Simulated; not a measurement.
## YCr2Si2: parallel and opposed starts

Aim: find out whether YCr2Si2 carries moments, and which collinear order costs least.

Main program and level: unnamed code; PBEsol; plane-wave spin-polarised DFT, collinear, default PAW files, self-consistent single point.

## 1. Starting point

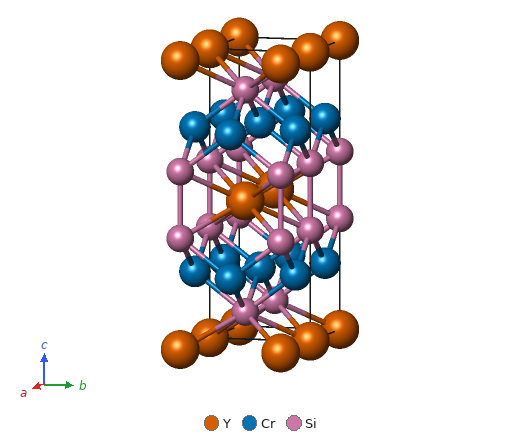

Start, viewed slightly off an axis; yttrium orange, chromium blue, silicon pink. 2×1×1 cells are drawn. This picture shows the conventional cell, with its axes. Some periodic images of atoms are drawn too.

## 2. Start 1: ferro ++

A self-consistent run from these starting moments shows which magnetic state they lead to.

All moments start parallel, the simplest order.

input.yaml reads:

```yaml
crystal:
  lattice:
    - [-1.927033, 1.927033, 5.353044]
    - [1.927033, -1.927033, 5.353044]
    - [1.927033, 1.927033, -5.353044]
  atoms:
    - { symbol: "Y", position: [0.0, 0.0, 0.0] }
    - { symbol: Cr, position: [0.75, 0.25, 0.5], spin: 2.5 }
    - { symbol: Cr, position: [0.25, 0.75, 0.5], spin: 2.5 }
    - { symbol: Si, position: [0.615627, 0.615627, 0.0] }
    - { symbol: Si, position: [0.384373, 0.384373, 0.0] }
magnetization:
  spin_polarized: true
kpoints:
  mp_grid: { grid: [14, 14, 14] }
hamiltonian:
  xc: pbesol
scf:
  occupations: { method: fermi_dirac, width: 0.1 }
  lower_state_search: "off"
checkpoint:
  write: ground.run
  compress: false
  write_wavefunctions: false
  write_every: 100000
output:
  write_density: true
  write_potential: true
  elf: true
  volumetric_format: npy
```

Launch:

```bash
$ dft run input.yaml --threads 4 --pin off --max-ram 8192MiB --backend cpu --events-out ev --progress --plain --runs-dir out
```

Numbers of over 12 decimals in the logs are rounded to 6 here.

The program printed:

```text
Engine: dft, aarch64-unknown-linux-gnu
Pseudopotentials: kind: paw
Pseudopotential: Y, paw, valence charge 11, recommended cutoff 420 eV (normal), Y.paw
Pseudopotential: Cr, paw, valence charge 14, recommended cutoff 420 eV (normal), Cr.paw
Pseudopotential: Si, paw, valence charge 4, recommended cutoff 420 eV (normal), Si.paw
Functional definition: PBEsol
  exchange = pbesol_x
  correlation = pbesol_c
Crystal: 5 atoms, lattice volume = 79.513 Å³
Basis set: ecut = 420 eV, 1565 PW (Γ)
Bands: 32, of which v1, the nominal top of the filled ones, is band 24 counted from 1 (23 counted from 0)
Symmetry: 16 space group operations
Space group: I4/mmm (ITA 139), of the structure as read, at distance tolerance 4.3e-5 Å
Magnetic group: BNS 139.531 (UNI 1191), of the structure as read, at distance tolerance 4.3e-5 Å
k-points: 244 of 2744
Non-local potential: Y, projectors of the file, l = 0: 3, l = 1: 2, l = 2: 2, l = 3: 1
Non-local potential: Cr, projectors of the file, l = 0: 3, l = 1: 2, l = 2: 3, l = 3: 1
Non-local potential: Si, projectors of the file, l = 0: 2, l = 1: 2, l = 2: 2
PAW form: soft (Blöchl's): semilocal exchange-correlation on the pseudo side does not see the compensation charge
PAW frozen core: Y, regenerated for the run's functional, and the local potential with it (the file was generated under x = pbe(κ = 0.804, μ = 0.219515), c = pbe(β = 0.066725))
PAW frozen core: Cr, regenerated for the run's functional, and the local potential with it (the file was generated under x = pbe(κ = 0.804, μ = 0.219515), c = pbe(β = 0.066725))
PAW frozen core: Si, regenerated for the run's functional, and the local potential with it (the file was generated under x = pbe(κ = 0.804, μ = 0.219515), c = pbe(β = 0.066725))
PAW one-centre angular grid: Y, 590 points (default); XC on 64 Gauss nodes
PAW one-centre angular grid: Cr, 590 points (default); XC on 64 Gauss nodes
PAW one-centre angular grid: Si, 110 points (default); XC on 64 Gauss nodes
Initial density: superposition of atomic densities (chi_scale 0.1, normalization cell, long waves kept (reshape's long-wave potential 0.01 eV rms))
Starting moments: Σ|m| = 5 μB on 2 of 5 sites
Initial wavefunctions: pseudopotential atomic-orbital guess
Functional: x = pbesol(κ = 0.804, μ = 0.123457), c = pbesol(β = 0.046)
SCF iter   1: F=—  HF=-11748.316405 eV  |F-HF|=—  |Δ(HF+E_count)|=         —  Δρ=2.35e-1 (↑2.35e-1 ↓4.88e-2)  dr2=8.40e1  dr2_m=7.59e0  M=1.426 μB ∫|m|=1.773 μB  β_m=0.30  ethr=3.10e-3  ⟨swp⟩=5.6  Hψ=63191  notcnv=0
preconditioner: auto → Kerker (q_TF=auto, 2.499 Å⁻¹)  [metal: Δε(μ)=0.001 eV  Ē_g=6.469 eV  σ=0.100 eV  W_gap=0.00  n_scr=24 (ndim 8)  ℏωp=20.0 eV  f_vac=0.000  D(μ)=3.92/eV (n_scr^D=32)]
spin=Collinear: Kerker preconditioning applied to the charge; magnetization (m = ρ↑ − ρ↓) channel mixes plain (no charge-response kernel on spin).
SCF iter   2: F=—  HF=-11738.808502 eV  |F-HF|=—  |Δ(HF+E_count)|=    9.51e0  Δρ=4.03e-2 (↑2.72e-2 ↓4.03e-2)  dr2=7.98e-1  dr2_m=6.04e-1  M=2.818 μB ∫|m|=3.270 μB  β_m=0.30  ethr=3.10e-3  ⟨swp⟩=4.2  Hψ=45619  notcnv=0  defer=24
SCF iter   3: F=—  HF=-11738.687872 eV  |F-HF|=—  |Δ(HF+E_count)|=   1.21e-1  Δρ=3.32e-2 (↑3.32e-2 ↓2.93e-2)  dr2=5.56e-1  dr2_m=5.74e-1  M=2.524 μB ∫|m|=2.985 μB  β_m=0.30  ethr=1.70e-3  ⟨swp⟩=2.2  Hψ=24644  notcnv=0  defer=55
SCF iter   4: F=—  HF=-11738.731826 eV  |F-HF|=—  |Δ(HF+E_count)|=   4.40e-2  Δρ=3.06e-2 (↑8.97e-3 ↓3.06e-2)  dr2=1.15e0  dr2_m=2.17e-1  M=2.559 μB ∫|m|=3.076 μB  β_m=1.00  ethr=1.18e-3  ⟨swp⟩=3.7  Hψ=33337  notcnv=0  defer=55
SCF iter   5: F=—  HF=-11738.713279 eV  |F-HF|=—  |Δ(HF+E_count)|=   1.85e-2  Δρ=1.13e-2 (↑1.13e-2 ↓6.95e-3)  dr2=1.72e-2  dr2_m=5.78e-2  M=2.195 μB ∫|m|=2.730 μB  β_m=0.30  ethr=1.18e-3  ⟨swp⟩=2.2  Hψ=24227  notcnv=0  defer=41
SCF iter   6: F=—  HF=-11738.706923 eV  |F-HF|=—  |Δ(HF+E_count)|=   6.36e-3  Δρ=9.75e-3 (↑9.75e-3 ↓7.62e-3)  dr2=4.99e-3  dr2_m=5.46e-2  M=2.107 μB ∫|m|=2.626 μB  β_m=0.30  ethr=3.66e-5  ⟨swp⟩=2.0  Hψ=31194  notcnv=0  defer=41
Mixer restart at iter 6: flushing history
spin-set hold released at iteration 6 (site moments contracting): the magnetisation degrees of freedom join the quasi-Newton model from the next iteration; the mixer history was flushed
SCF iter   7: F=—  HF=-11738.721036 eV  |F-HF|=—  |Δ(HF+E_count)|=   1.41e-2  Δρ=9.37e-3 (↑9.37e-3 ↓8.19e-3)  dr2=1.79e-3  dr2_m=5.58e-2  M=2.014 μB ∫|m|=2.514 μB  β_m=0.33  ethr=1.06e-5  ⟨swp⟩=1.9  Hψ=21136  notcnv=0  defer=41
SCF iter   8: F=—  HF=-11738.765218 eV  |F-HF|=—  |Δ(HF+E_count)|=   4.42e-2  Δρ=9.84e-3 (↑9.84e-3 ↓5.59e-3)  dr2=2.01e-2  dr2_m=4.28e-2  M=1.685 μB ∫|m|=2.098 μB  β_m=0.52  ethr=3.81e-6  ⟨swp⟩=2.3  Hψ=28654  notcnv=0  defer=41
SCF iter   9: F=—  HF=-11738.799804 eV  |F-HF|=—  |Δ(HF+E_count)|=   3.46e-2  Δρ=6.36e-3 (↑2.35e-3 ↓6.36e-3)  dr2=7.49e-2  dr2_m=3.39e-3  M=1.331 μB ∫|m|=1.609 μB  β_m=0.58  ethr=3.81e-6  ⟨swp⟩=2.8  Hψ=35185  notcnv=0  defer=41
SCF iter  10: F=—  HF=-11738.795332 eV  |F-HF|=—  |Δ(HF+E_count)|=   4.47e-3  Δρ=1.12e-3 (↑7.16e-4 ↓1.12e-3)  dr2=9.76e-4  dr2_m=3.95e-4  M=1.212 μB ∫|m|=1.436 μB  β_m=0.79  ethr=3.81e-6  ⟨swp⟩=2.2  Hψ=32331  notcnv=0
SCF iter  11: F=—  HF=-11738.795796 eV  |F-HF|=—  |Δ(HF+E_count)|=   4.64e-4  Δρ=5.14e-4 (↑5.14e-4 ↓2.68e-4)  dr2=1.55e-4  dr2_m=1.03e-4  M=1.191 μB ∫|m|=1.398 μB  β_m=0.89  ethr=2.08e-6  ⟨swp⟩=2.4  Hψ=23827  notcnv=0
SCF iter  12: F=—  HF=-11738.795949 eV  |F-HF|=—  |Δ(HF+E_count)|=   1.53e-4  Δρ=2.38e-4 (↑2.38e-4 ↓9.41e-5)  dr2=1.20e-4  dr2_m=6.54e-6  M=1.166 μB ∫|m|=1.359 μB  β_m=0.86  ethr=3.29e-7  ⟨swp⟩=2.1  Hψ=22263  notcnv=0
SCF iter  13: F=—  HF=-11738.795938 eV  |F-HF|=—  |Δ(HF+E_count)|=   1.06e-5  Δρ=1.34e-5 (↑1.34e-5 ↓1.28e-5)  dr2=2.09e-7  dr2_m=9.01e-8  M=1.162 μB ∫|m|=1.353 μB  β_m=0.93  ethr=2.55e-7  ⟨swp⟩=1.5  Hψ=17172  notcnv=0
SCF iter  14: F=—  HF=-11738.796000 eV  |F-HF|=—  |Δ(HF+E_count)|=   6.15e-5  Δρ=1.98e-5 (↑1.98e-5 ↓5.15e-6)  dr2=5.49e-7  dr2_m=4.76e-8  M=1.162 μB ∫|m|=1.352 μB  β_m=0.93  ethr=2.13e-10  ⟨swp⟩=5.4  Hψ=53828  notcnv=0
iter 15 did not close the SCF: its close was put off for a magnetic moment that had not settled (scf_convergence_deferred on its scf_iter line)
SCF iter  15: F=-11738.796000 eV  HF=-11738.796000 eV  |F-HF|=3.63e-9  |Δ(HF+E_count)|=   3.62e-8  Δρ=2.55e-6 (↑2.06e-6 ↓2.55e-6)  dr2=6.21e-9  dr2_m=2.93e-9  M=1.162 μB ∫|m|=1.352 μB  β_m=0.90  ethr=2.13e-10  ⟨swp⟩=1.0  Hψ=38702  notcnv=0
SCF iter  16: F=-11738.796000 eV  HF=-11738.796000 eV  |F-HF|=3.76e-9  |Δ(HF+E_count)|=   2.14e-9  Δρ=1.45e-6 (↑9.29e-7 ↓1.45e-6)  dr2=4.34e-9  dr2_m=2.72e-10  M=1.162 μB ∫|m|=1.352 μB  ethr=1.32e-11  ⟨swp⟩=1.0  Hψ=42915  notcnv=0
SCF 1 converged in 16 iterations: F = -11738.796000 eV  dr2 = 4.34e-9
  greatest PAW one-centre occupation: 1.000 electrons in one spin orbital (limit 2), on the Cr atom at site 2 (counted from 0), in its partial waves of l = 0
SCF converged after 16 iterations
Magnetization: 1.1620 μB (24.0810 up, 22.9190 down)
Absolute magnetization: 1.3526 μB (∫|ρ↑−ρ↓|, with the PAW one-centre terms)
Spin contamination: 0.0333 ħ² per cell (⟨S²⟩ above its minimum at these occupations)
Per-site moments (μB) at R_I (Å): [(-0.019714, 1.234701), (0.558025, 0.991979), (0.558025, 0.991979), (-0.013022, 0.991979), (-0.013022, 0.991979)]
Free energy (F): -11738.796000 eV
Harris-Foulkes:  -11738.796000 eV  (|F-HF|=3.76e-9)
Internal energy: -11738.644263 eV  (E = F + TS)
E sigma→0 (E₀):  -11738.720131 eV
Entropy (-TS):   -0.151737 eV (-30.347 meV/atom)
Fermi energy:    12.883562 eV
--- Per-component energies (eV) ---
  E_band       = -477.983151
  E_kinetic    = 1076.607080
  E_local      = -4319.647437  (includes V_loc(G=0)·N_el)
  E_nonlocal   = 264.428853
  E_hartree    = 1844.874931
  E_xc         = -561.791216
  E_vxc        = -651.516005  (∫ρ·V_xc dr)
  E_paw        = -6106.034371  (= ΣΔE_a)
  E_vpaw       = -537.611357  (= ΣTr[D̂ρ^β])
  E_aug_tail   = 0.000757  (compensation charges beyond the density's cutoff)
  E_ewald      = -3937.614754
  E_core_change = 0.531893  (= ΣΔE_core)
  E_smearing   = -0.151737  (= −TS)
  E_closure    = 0.000000  (closes the sum)
  Σ components = -11738.796000   (vs F -11738.796000, Δ=0.00e0)
--- Band table (eV; the first three rows and the last of 488) ---
  k-point 0 ↑: bands = [... 20 lower, 11.9774, 12.0650, 12.3617, 12.5685, 13.3622, 13.3622, 13.7608, 14.9150, ... 4 higher]
  k-point 1 ↑: bands = [... 20 lower, 12.0385, 12.0985, 12.3987, 12.6883, 13.2775, 13.3857, 13.6926, 14.6126, ... 4 higher]
  k-point 2 ↑: bands = [... 20 lower, 12.1216, 12.1285, 12.5164, 12.7324, 13.0808, 13.3206, 13.5110, 13.7845, ... 4 higher]
  k-point 243 ↓: bands = [... 20 lower, 11.8417, 11.8417, 12.1012, 14.1590, 14.1590, 14.6298, 15.0369, 15.2929, ... 4 higher]
```

The job ended after 34 s (4 threads of Arm Neoverse V1, shared host; peak memory 1.1 GiB).

Site moment by atom:

| atom | site moment (μB) |
| --- | --- |
| Y1 | -0.020 |
| Cr2 | 0.558 |
| Cr3 | 0.558 |
| Si4 | -0.013 |
| Si5 | -0.013 |

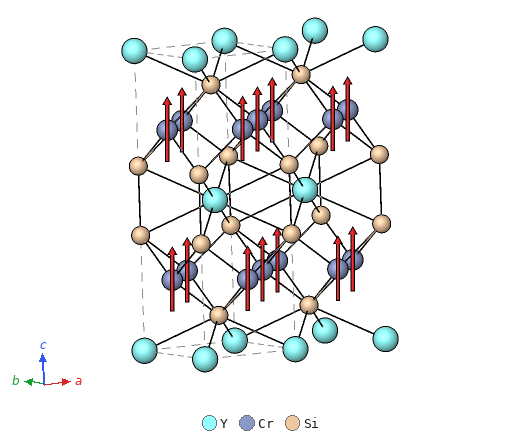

Site moment as arrows, the longest 0.558 μB. Up and down stand for the sign. Arrows give size and sign along the axis of quantisation, drawn up and down the page. 2×1×1 conventional cells are drawn. Some periodic images of atoms are drawn too.

The run ends ferromagnetic, with moments up to 0.558 μB.

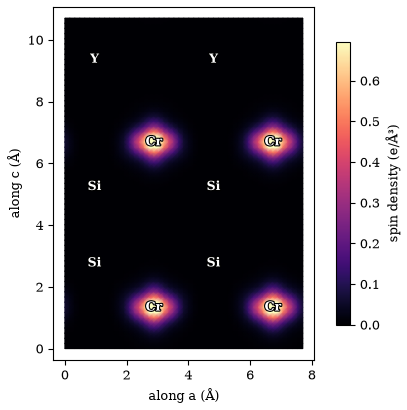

Spin density in the ac plane of the conventional cell at fractional y = 0.000, with atoms of Y and Cr and Si within 0.2 Å of it. The map starts off the cell's origin, so that atoms lie inside it.

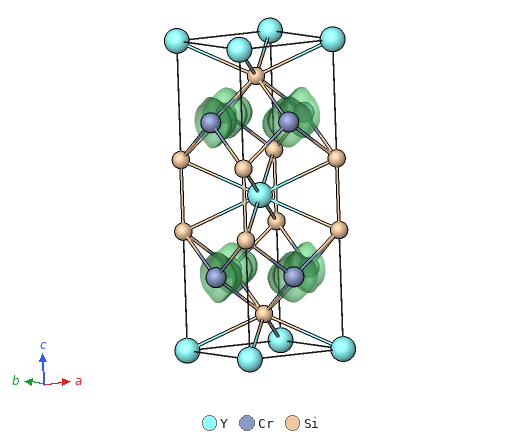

Surface of spin density = 0.054 e/Å³, which holds about 70 % of the integral of its size.

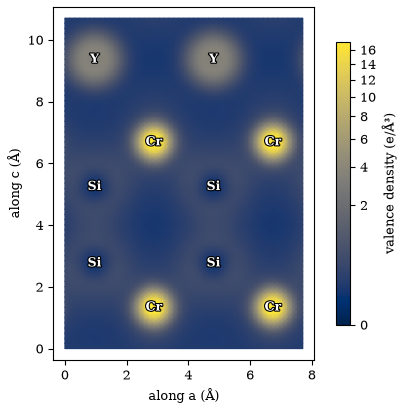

Valence density in the ac plane of the conventional cell at fractional y = 0.000, with atoms of Y and Cr and Si within 0.2 Å of it. It is the smooth field of the valence electrons, not physical close to the nuclei. The map starts off the cell's origin, so that atoms lie inside it. The colour scale is stretched toward low values.

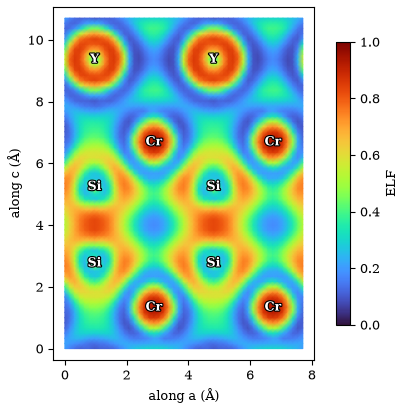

ELF in the ac plane of the conventional cell at fractional y = 0.000, with atoms of Y and Cr and Si within 0.2 Å of it. It is the smooth field of the valence electrons, not physical close to the nuclei. The map starts off the cell's origin, so that atoms lie inside it.

## 3. Order 2, typed as antiferro +−

Now an order with opposed moments, at the same cutoff and smearing.

input.yaml, the sections that differ from step 2:

```yaml
crystal:
  lattice:
    - [-1.927033, 1.927033, 5.353044]
    - [1.927033, -1.927033, 5.353044]
    - [1.927033, 1.927033, -5.353044]
  atoms:
    - { symbol: "Y", position: [0.0, 0.0, 0.0] }
    - { symbol: Cr, position: [0.75, 0.25, 0.5], spin: 2.5 }
    - { symbol: Cr, position: [0.25, 0.75, 0.5], spin: -2.5 }
    - { symbol: Si, position: [0.615627, 0.615627, 0.0] }
    - { symbol: Si, position: [0.384373, 0.384373, 0.0] }
# magnetization, kpoints, hamiltonian, scf, checkpoint: as in step 2
# output: removed
```

The program printed:

```text
basis.fft_grid_basis auto: the FFT boxes are laid along the combinations [[1, 0, 1], [0, 1, 1], [0, 0, 1]] of the cell's own vectors, 3.854, 3.854 and 6.007 Å long. The dense box has 27×27×45 points. Along the cell's own vectors, as sized, it would have 45×45×45, 2.78 times as many. Of the 8 symmetry operations that the crystal satisfies within crystal.symmetry.tolerance (time reversal apart; of a slab, those that ke [...]
[...]
Crystal: 5 atoms, lattice volume = 79.513 Å³
Basis set: ecut = 420 eV, 1565 PW (Γ), FFT grids on a1+a3, a2+a3, a3
Bands: 32, of which v1, the nominal top of the filled ones, is band 24 counted from 1 (23 counted from 0)
Symmetry: 8 space group operations
[...]
k-points: 244 of 2744 (time reversal used)
[...]
Starting moments: Σ|m| = 5 μB on 2 of 5 sites
Starting magnetic order: antiferromagnet; an inversion exchanges its spin sublattices: spin-degenerate at every k-point
[...]
SCF iter   1: F=—  HF=-11748.647048 eV  |F-HF|=—  |Δ(HF+E_count)|=         —  Δρ=1.61e-1 (↑1.61e-1 ↓1.61e-1)  dr2=7.96e1  dr2_m=6.09e0  M=-0.000 μB ∫|m|=2.214 μB  β_m=0.30  ethr=3.10e-3  ⟨swp⟩=5.7  Hψ=64902  notcnv=0
[...]
SCF iter  15: F=-11738.997097 eV  HF=-11738.997097 eV  |F-HF|=2.56e-8  |Δ(HF+E_count)|=   2.36e-7  Δρ=5.41e-6 (↑5.41e-6 ↓3.10e-6)  dr2=2.55e-8  dr2_m=9.27e-9  M=0.000 μB ∫|m|=4.099 μB  ethr=2.13e-10  ⟨swp⟩=1.9  Hψ=40146  notcnv=0
SCF 1 converged in 15 iterations: F = -11738.997097 eV  dr2 = 2.55e-8
[...]
SCF converged after 15 iterations
Magnetization: 0.0000 μB (23.5000 up, 23.5000 down)
Absolute magnetization: 4.1003 μB (∫|ρ↑−ρ↓|, with the PAW one-centre terms)
[...]
Per-site moments (μB) at R_I (Å): [(-2.196047420917324e-6, 1.234701), (1.679523, 0.991979), (-1.679509, 0.991979), (-9.768118385044819e-7, 0.991979), (-9.76811838481285e-7, 0.991979)]
Free energy (F): -11738.997097 eV
[...]
Internal energy: -11738.922821 eV  (E = F + TS)
E sigma→0 (E₀):  -11738.959959 eV
Entropy (-TS):   -0.074276 eV (-14.855 meV/atom)
Fermi energy:    12.878692 eV
[...]
```

Elapsed: 46 s, on 4 threads; peak memory 1.2 GiB; 3 min of CPU time.

Site moment by atom:

| atom | site moment (μB) |
| --- | --- |
| Y1 | 0.00 |
| Cr2 | 1.68 |
| Cr3 | -1.68 |
| Si4 | 0.00 |
| Si5 | 0.00 |

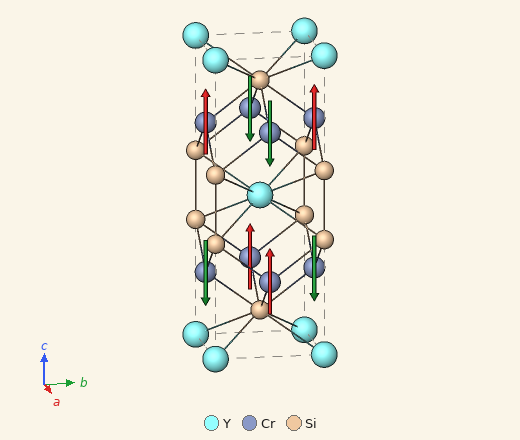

Site moment as arrows, the longest 1.68 μB. Up and down stand for the sign. Arrows give size and sign along the axis of quantisation, drawn up and down the page. The two directions have two colours. Some periodic images of atoms are drawn too.

The run ends antiferromagnetic, with moments up to 1.68 μB, 40.2 meV an atom below the first run in free energy.

(Part 1 of 2 ends here.)

[Logs and program files are shortened in this print: banners, set-up blocks, solver, clock and traceback lines can be left out without a mark of their own.]

[Logs are printed without paths, hosts, clocks, repeated set-up lines and the standing remarks that a program may print on its own settings, such as how far it seeks lower states.]

[Hosts, paths, dates, database ids (printed as entryN), source tags and the programs' standing remarks are cut or masked in the printed files.]

[Where a cell is said to come from a database of computed structures, the database is the Materials Project.]
